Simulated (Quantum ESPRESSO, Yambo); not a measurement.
Related calculations, starting from Diamond (Fd-3m, 2 atoms a cell).

It takes space group Fd-3m (No. 227, cubic). Conventional cell: a = 3.567 Å, b = 3.567 Å, c = 3.567 Å, α = 90.00°, β = 90.00°, γ = 90.00°. Nearest to C lie 4 C at 1.54 Å.

```
C
1.0
     0.00000    1.78337    1.78337
     1.78337    0.00000    1.78337
     1.78337    1.78337    0.00000
C
2
Direct
  0.00000 0.00000 0.00000
  0.25000 0.25000 0.25000
```

The cell and positions come from the Crystallography Open Database and are kept as given unless a step says otherwise.

G0W0 on PBE (6×6×6 mesh, Godby-Needs plasmon pole) with the screening cutoff raised and the other setting held. Program: Yambo 5.3.0.

| run | 1000 × cutoff^(−3/2) (eV^(−3/2)) | G0W0 gap (eV) |
| --- | --- | --- |
| 37 bands, screening to 442.2 eV | 0.1075 | 5.510 |
| 37 bands, screening to 353.7 eV | 0.1503 | 5.505 |
| 37 bands, screening to 285.7 eV | 0.2071 | 5.504 |
| 37 bands, screening to 88.4 eV | 1.203 | 5.237 |

Question: Fit the values against 1000 × cutoff^(−3/2) by a straight line and predict the withheld run, 37 bands, screening to 142.9 eV (1000 × cutoff^(−3/2) = 0.5854). How good is the prediction?

Least squares: the means are x = 0.417 and y = 5.439 eV; Σ(x − x̄)(y − ȳ) = -0.2123 and Σ(x − x̄)² = 0.829, so the slope is -0.2561.

G0W0: 5.546 −0.2561 x eV, with an r.m.s. residual of 0.007 eV. It predicts 5.396 eV; the run gave 5.456 eV, a miss of +0.060 eV, 22 % of the range of the series. The form is too simple for this series: the cheapest rung is not yet where the law holds.

With all rows in place the slope between neighbours lies between -0.3549 and -0.009005, so the series is no line and its intercept is not to be trusted; the two rows nearest to it give 5.524 eV.

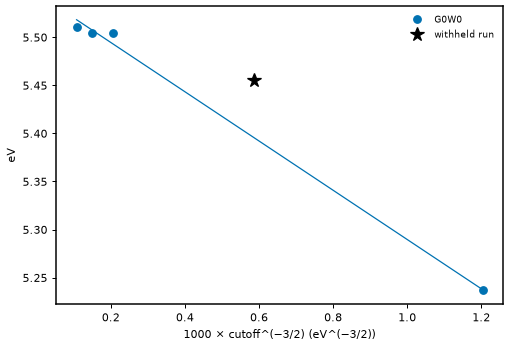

The fit and the withheld run.

Bands and cutoff are coupled, so one setting never gives the basis limit.

Limits: not at the basis limit; coarse k mesh.

Measured cost of this study's runs, whether or not they are used above (PBE, C, 2 atoms, cutoff 74 Ry), all on 4 MPI ranks of Arm Neoverse V1, shared host:

| program | run | k-mesh | bands | wall time |
| --- | --- | --- | --- | --- |
| Quantum ESPRESSO's pw.x | SCF | 10×10×10 | – | 2.1 s |
| Quantum ESPRESSO's pw.x | states at fixed density | 6×6×6 | 137 | 5.1 s |

Each time is that of one step. Some steps read the files of earlier runs, which need not all be listed here.

[Paths, hosts, dates, memory and timing lines, banners, echoed tables and standing remarks are left out of the program output.]

[Logs are printed without paths, hosts, clocks, repeated set-up lines and the standing remarks that a program may print on its own settings, such as how far it seeks lower states.]

[Runs of the session that timed out or met a known fault of the program may be left out.]

[Hosts, paths, dates, database ids (printed as entryN), source tags and the programs' standing remarks are cut or masked in the printed files.]

[This study's Quantum ESPRESSO runs used version 7.5.]
